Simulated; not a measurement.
# Charge state +1 of V_O-Zn_Al in Al2O3 (R-3c), part 2 of 2

One charge state (+1) of a complex in Al2O3 (R-3c), run in a cell of 80 host atoms with 1 site emptied and Zn put on another atom's site.

Plane-wave PAW DFT, PBEsol; relaxation and single points of a defect supercell at fixed charge in a uniform background.

So far: The structure; Relaxation, PBEsol.

### Step 2. Relaxation, PBEsol (continued)

Level of this step: plane-wave PAW DFT, PBEsol; relaxation of all atoms of a defect supercell at fixed charge in a uniform background; PAW set soft_1.

Step by step:

```tsv
step	energy less that of the first step (eV)	largest force component (eV/Å)
1	0.0000	2.2690
2	-1.5344	1.2461
3	-2.4701	0.4130
4	-2.4907	0.1568
5	-2.4998	0.0553
6	-2.5011	0.0166
```

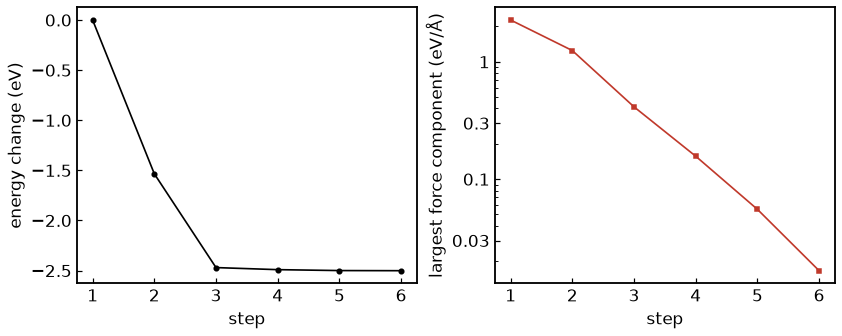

Energy and largest force along the relaxation.

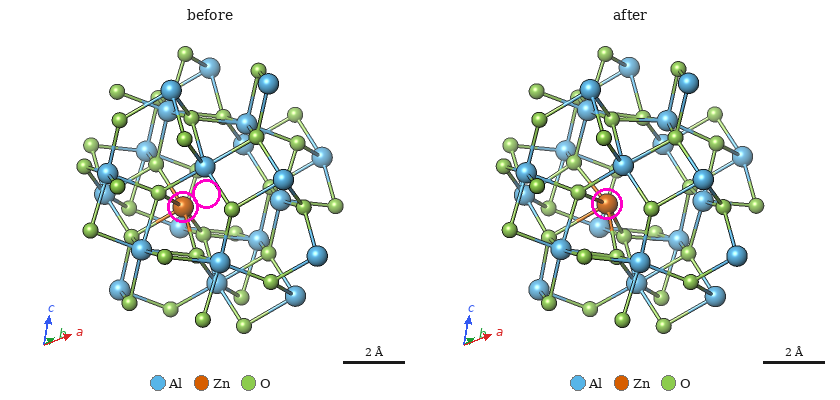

Before and after: the atoms that start within 5 Å of the centre. Zn2, which moves most, is ringed if it is among them. A ring with no atom in it marks the empty centre.

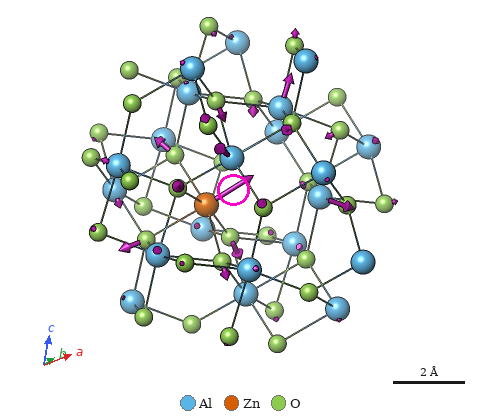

Displacements in the relaxation from the typed sites near the centre, exaggerated, the mean shift taken out; the longest in the cell stands for 0.17 Å. A ring marks the centre wherever it is empty.

The atoms that moved most (Å, from the sites as typed, ahead of the random displacement, the mean shift of all atoms taken out):

```tsv
atom	dx	dy	dz	length
Zn2	0.118	-0.002	0.121	0.169
Al52	0.046	-0.079	-0.072	0.116
Al41	0.032	0.088	0.060	0.111
Al53	0.040	-0.064	0.065	0.099
O26	-0.032	0.085	0.020	0.093
O25	-0.039	-0.022	-0.080	0.091
O18	0.060	-0.028	-0.050	0.083
O20	-0.043	-0.065	0.008	0.078
```

The largest force component ends at 0.0166 eV/Å, within the tolerance of 0.02 eV/Å. The energy fell by 2.50 eV, counted from the randomly displaced start.

The atoms nearest to the centre after the run:

```tsv
atom	distance (Å)
Zn2	0.778
O18	2.181
O47	2.244
O20	2.314
O26	2.327
Al52	2.338
Al41	2.566
O16	2.687
```

### Step 3. Single point on the relaxed structure

The relaxed structure is kept and the sampling changed to a 2×2×2 shifted mesh. This run also reports how far each state near the gap is spread, and the spin density at the nuclei.

The sampling is now a 2×2×2 shifted mesh.

Input file qp1_M2.point/input.yaml:

```yaml
crystal:
  checkpoint: "../qp1_M2.relax.run"
  host: checkpoint
total_charge: 1
basis:
  ecutwfc: 420
  xc_grid: 2
hamiltonian:
  xc: pbesol
  pseudopotentials: { kind: paw, paw: { folder: soft_1 }, xc_functional: pbe }
kpoints:
  mp_grid: { grid: [2, 2, 2], shift: [0.5, 0.5, 0.5] }
magnetization:
  spin_polarized: true
  initial_magnetization: 2
  spin_locking: { lock_magnetization: hard }
scf:
  occupations: { method: fermi_dirac, width: 0.01 }
  max_iter: 60
output:
  forces: true
  eigenvalues: true
  charged_corrections:
    epsilon: [3.29, 3.29, 3.26]
    static_epsilon: [9.66, 9.66, 11.75]
    defect_position: [0.525512, 0.35197, 0.449054]
  eigenstates: { localisation: true }
  populations: true
  efg: {}
checkpoint:
  read: "../qp1_M2.relax.run"
  write: "../qp1_M2.point.run"
  compress: false
  write_wavefunctions: false
  write_every: 100000
```

Started as:

```console
dft run input.yaml --threads 4 --pin off --max-ram 7536MiB --backend cpu --events-out ev --progress --plain --runs-dir out
```

Numbers of over 12 decimals in the logs are rounded to 6 here.

The program printed:

```text
[...]
crystal.checkpoint: the structure is that of <dir>, a `relax` run, at its step 6: its result, under pbesol at a charge of 1 e; 79 atoms read, 0 with a starting moment; crystal.structure_sha256 for this input is
[...]
Crystal: 79 atoms, lattice volume = 684.717 Å³
Basis set: ecut = 420 eV, 13355 PW (Γ), exchange–correlation on 144×144×144 points (8 copies of the dense FFT grid, shifted against one another)
Bands: 273, of which v1, the nominal top of the filled ones, is band 193 counted from 1 (192 counted from 0)
Symmetry: 1 space group operations
[...]
k-points: 4 of 8 (time reversal used)
[...]
Stability of the state it starts from, as read at its close in the collinear treatment: not read negative (Ritz values of 1 − χ₀K, real part plus size of imaginary part, from 1.1 to 1.3, by its mixing steps under no symmetry); [...]
Starting moments: Σ|m| = 2 μB on 79 of 79 sites; this step starts from the density that it was given
[...]
iter 1 solved again at ethr=9.71e-7 eV; its pass at ethr=3.10e-3 eV (dr2=3.75e-3 eV) is discarded
[...]
SCF iter   9: F=-46027.332386 eV  HF=-46027.332386 eV  |F-HF|=7.57e-9  |Δ(HF+E_count)|=   7.58e-9  Δρ=9.12e-7 (↑4.56e-7 ↓9.12e-7)  dr2=9.37e-9  dr2_m=6.25e-10  M=2.000 μB ∫|m|=2.087 μB  ethr=3.38e-12  ⟨swp⟩=3.1  Hψ=4520  notcnv=0
SCF 1 converged in 9 iterations: F = -46027.332386 eV  dr2 = 9.37e-9
[...]
SCF converged after 9 iterations
[...]
Magnetization: 2.0000 μB (194.0000 up, 192.0000 down)
Absolute magnetization: 2.0882 μB (∫|ρ↑−ρ↓|, with the PAW one-centre terms)
[...]
Per-site moments (μB) at R_I (Å): [(-0.000649219, 0.770648), (0.167798, 0.802616), (-1.0088065310899317e-5, 0.764444), [... 76 left out ...]
Free energy (F): -46027.332386 eV
[...]
Internal energy: -46027.332315 eV  (E = F + TS)
E sigma→0 (E₀):  -46027.332350 eV
Entropy (-TS):   -0.000072 eV (-0.001 meV/atom)
Fermi energy:    8.808733 (↑ 11.911173, ↓ 7.637144) eV
[...]
--- Forces (eV/Å), atoms counted from 1 ---
  atom   1  Al    -0.02678714     0.00075036    -0.00158720
  atom   2  Zn     0.02565860    -0.00268936     0.01396739
  [... 13 atoms left out ...]
  atom  16  O     -0.00710909    -0.01345624    -0.00218574
  [... 1 atom left out ...]
  atom  18  O      0.01751027     0.00601141     0.00913889
  [... 1 atom left out ...]
  atom  20  O      0.01117041     0.03156387     0.00358399
  [... 5 atoms left out ...]
  atom  26  O      0.00888981    -0.03298713    -0.00177325
  [... 14 atoms left out ...]
  atom  41  Al    -0.01843465    -0.03087527    -0.01852679
  [... 5 atoms left out ...]
  atom  47  O     -0.00630364     0.01553583     0.01200053
  [... 4 atoms left out ...]
  atom  52  Al    -0.02209277     0.03738549     0.04119872
  atom  53  Al    -0.01519354     0.01784101    -0.02436646
  [... 2 atoms left out ...]
  atom  56  O     -0.01174995    -0.01768753     0.00361797
  [... 23 atoms left out ...]
  max |Σ_I F_I| component: 1.96e-5 eV/Å
--- PAW observables at the nuclei: V_zz in 10²¹ V/m², potentials from the cell's mean, atoms counted from 1 ---
  [... 2 lines on atoms farther from the defect left out ...]
  atom   2  Zn V_zz =    +1.410049   η = 0.3205   by run symmetry: allowed
            electrostatic potential = -3944.434223 V   contact ρ = 169684.762842 e/Å³   contact ρ_s (e/Å³): all electrons +4.043254, valence +4.335899
  [... 26 lines on atoms farther from the defect left out ...]
  atom  16  O  V_zz =    -4.248992   η = 0.3004   by run symmetry: allowed
[...]
atom  18  O  V_zz =    -5.542161   η = 0.9739   by run symmetry: allowed
[...]
atom  20  O  V_zz =    +6.391579   η = 0.7261   by run symmetry: allowed
[...]
atom  26  O  V_zz =    +6.082473   η = 0.7338   by run symmetry: allowed
[...]
atom  41  Al V_zz =    +2.231317   η = 0.2777   by run symmetry: allowed
[...]
atom  47  O  V_zz =    +4.434732   η = 0.8097   by run symmetry: allowed
[...]
atom  52  Al V_zz =    +1.457288   η = 0.2580   by run symmetry: allowed
[...]
atom  53  Al V_zz =    +1.608843   η = 0.1974   by run symmetry: allowed
[...]
atom  56  O  V_zz =    -3.316406   η = 0.6497   by run symmetry: allowed
[...]
F Makov-Payne    = n/a  (the rows are of the electrons' constant alone; dft place-levels tells what screens the charge)
[...]
--- Band table (eV; the first three rows and the last of 8) ---
[...]
[... further k-points left out ...]
--- Löwdin populations: 79 sites ---
  site symbol       q [e]    m [muB]
     0     Al      1.7707    -0.0043
     1     Zn     10.4441     0.1707
  [... 13 atoms left out ...]
    15      O      6.7630     0.0307
  [... 1 atom left out ...]
    17      O      6.7577     0.2045
  [... 1 atom left out ...]
    19      O      6.7858     0.1878
  [... 5 atoms left out ...]
    25      O      6.7872     0.1835
  [... 14 atoms left out ...]
    40     Al      1.8990     0.2387
  [... 5 atoms left out ...]
    46      O      6.7595     0.2030
  [... 4 atoms left out ...]
    51     Al      1.8424     0.1223
    52     Al      1.8054     0.1145
  [... 2 atoms left out ...]
    55      O      6.7682     0.0234
  [... 23 atoms left out ...]
  spilling = 0.007978 (of n_electrons = 386.000000)
```

It took 2.5 min on 4 threads of Arm Neoverse V1, shared host; peak memory 4 GiB.

In the SCF lines HF is the Harris–Foulkes energy and dr2 the Hartree energy of the density residual, in eV; the loop may stop once dr2 is under the threshold and the program's other checks hold. Hψ counts applications of the Hamiltonian.

Under PBEsol at a 2×2×2 shifted mesh the largest force component on this structure is 0.04 eV/Å.

States next to the filling edge at the first k-point, on the run's own zero (eigenstates.tsv). The participation number counts the atoms that a state is spread over, of 79; bands count from 0.

```tsv
spin	band	energy (eV)	occupation	participation	largest share on	share
down	186	7.185	1.00	36.2	O28	0.06
down	187	7.204	1.00	31.1	O66	0.07
down	188	7.226	1.00	35.6	O27	0.07
down	189	7.333	1.00	38.1	O9	0.06
down	190	7.383	1.00	44.4	O65	0.04
down	191	7.569	1.00	5.4	O25	0.40
down	192	7.750	0.00	10.5	O47	0.14
down	193	10.943	0.00	9.8	Zn2	0.24
down	194	14.030	0.00	75.2	Zn2	0.03
down	195	14.842	0.00	12.3	Zn2	0.19
down	196	15.227	0.00	17.5	Al52	0.14
up	188	7.189	1.00	33.4	O35	0.07
up	189	7.282	1.00	35.2	O40	0.05
up	190	7.349	1.00	45.1	O65	0.04
up	191	7.403	1.00	27.9	O20	0.08
up	192	7.523	1.00	5.8	O25	0.39
up	193	9.812	1.00	9.7	Zn2	0.23
up	194	13.900	0.00	54.2	Al41	0.06
up	195	14.314	0.00	13.2	Al41	0.18
up	196	14.690	0.00	12.1	Zn2	0.15
up	197	15.061	0.00	29.8	Zn2	0.08
up	198	15.654	0.00	52.3	Al53	0.06
```

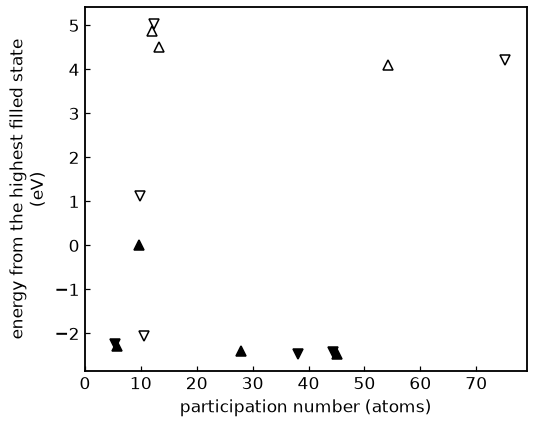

States next to the filling edge at the first k-point: energy against spread. Filled marks are occupied, open marks empty; triangles up and down are the spins.

Under PBEsol at the first k-point of a 2×2×2 shifted mesh, the highest filled state is spin up, spread over 10 of 79 atoms, and the lowest empty one, 2.06 eV below it, is spin down, spread over 11 of 79 atoms.

Valence electrons by atom (Löwdin), nearest atoms first, with the excess over far atoms of the same element, which can also hold differences between inequivalent host sites (the log counts sites from 0):

```tsv
atom	distance from the centre (Å)	electrons	excess
Zn2	0.78	10.444	-
O18	2.18	6.758	-0.009
O47	2.24	6.760	-0.007
O20	2.31	6.786	0.019
O26	2.33	6.787	0.021
Al52	2.34	1.842	0.104
Al41	2.57	1.899	0.161
O16	2.69	6.763	-0.004
```

The largest moments in the atoms' spheres: Zn2 0.17, O47 0.16, O18 0.16, O20 0.15, O26 0.14, O40 0.04 μB.

Isotropic hyperfine couplings from the contact spin densities (Fermi contact term with core polarisation, no dipolar part), the largest:

```tsv
atom	isotope	distance from the centre (Å)	contact spin density (e/Å³)	A (MHz)
Zn2	67Zn	0.78	4.04	84.0
Al41	27Al	2.57	0.843	72.8
O18	17O	2.18	0.459	-20.6
Al53	27Al	2.78	0.192	16.6
Al52	27Al	2.34	0.177	15.3
O47	17O	2.24	0.327	-14.7
O26	17O	2.33	0.281	-12.6
O57	17O	3.42	0.259	-11.6
O20	17O	2.31	0.253	-11.4
O16	17O	2.69	0.239	-10.7
```

From the caveats of place-levels on the PBEsol run of this state at a 2×2×2 shifted mesh, each cut to its opening words:

- charge +1 (2 μB): it parts from the run at its places by a charge that spreads by about 1.9 Å along one vector (1.4 Å or more is wide), by its potential at epsilon [3.29, 3.29, [...]
- charge +1 (2 μB): the far atoms show a dipole or second moment of the defect's charge, for which the correction takes or leaves out 0.059 eV: further moments aren't read, and [...]
- charge +1 (2 μB): its displacements don't fall off away from the defect: farther atoms stand 0.016 Å off the host's places
- charge +1 (2 μB): its moments are held at its close (magnetization.spin_locking), by a field of 1.106 eV a Bohr magneton, and its energy and levels are of the state that this [...]

### Step 4. Results

```
charge                                                                 : +1
total moment                                                           : 2.00 μB, locked in the input
energy over the lowest state of this charge, uncorrected               : 2.55 eV
energy gained in the first finished relaxation of this state as set up : 2.50 eV, from the randomly displaced start
largest displacement from the ideal sites                              : 0.17 Å
atoms nearest to the centre                                            : Zn 0.78, O 2.18, O 2.24, O 2.31, O 2.33, Al 2.34 Å
correction by place-levels, image charge and alignment (PBEsol)        : 0.13 eV
highest filled state at the first k-point                              : spin up, spread over 10 of 79 atoms
lowest empty state at the first k-point                                : 2.06 eV below it, spin down, spread over 11 of 79 atoms
largest moment in an atom's sphere                                     : 0.17 μB on Zn2; 2 others come within a tenth of that
largest contact hyperfine coupling                                     : 84 MHz (67Zn, Zn2)
```

**Reading.** At charge +1 the cell relaxes by 2.50 eV from its start (a figure that depends in part on that start) in its first finished relaxation; after the last one (PBEsol) atoms stand up to 0.17 Å from the ideal sites; at the first k-point the highest filled state is spread over 10 of 79 atoms and the lowest empty one lies 2.06 eV below it. place-levels (PBEsol) holds charge +1 at 0 μB (lowest) and 2 μB (2.54 eV over the lowest), and puts (+2/+1) at 0.00 eV (with band filling) and (+1/0) at 2.73 eV above the valence top, with a gap of 6.04 eV. Another run of this charge, with another spin or start, lies 2.55 eV lower under PBEsol at a 2×2×2 shifted mesh, so this is not the ground state. The energy fell by 2.501 eV from the randomly displaced start; against the sites as typed, Zn2 ends farthest off, by 0.17 Å, once the mean shift is taken out. Limits: PBEsol makes the gap too small and tends to spread out bound carriers.

[Logs are printed without paths, hosts, clocks, repeated set-up lines and the standing remarks that a program may print on its own settings, such as how far it seeks lower states.]

[Hosts, paths, dates, database ids (printed as entryN), source tags and the programs' standing remarks are cut or masked in the printed files.]

[A defect's name tells the site on which it was built; relaxed atoms can leave that site.]

[For some hosts the program warned that the k-mesh of the response run may be too coarse for force constants and the static dielectric constant; such warnings are not shown here.]
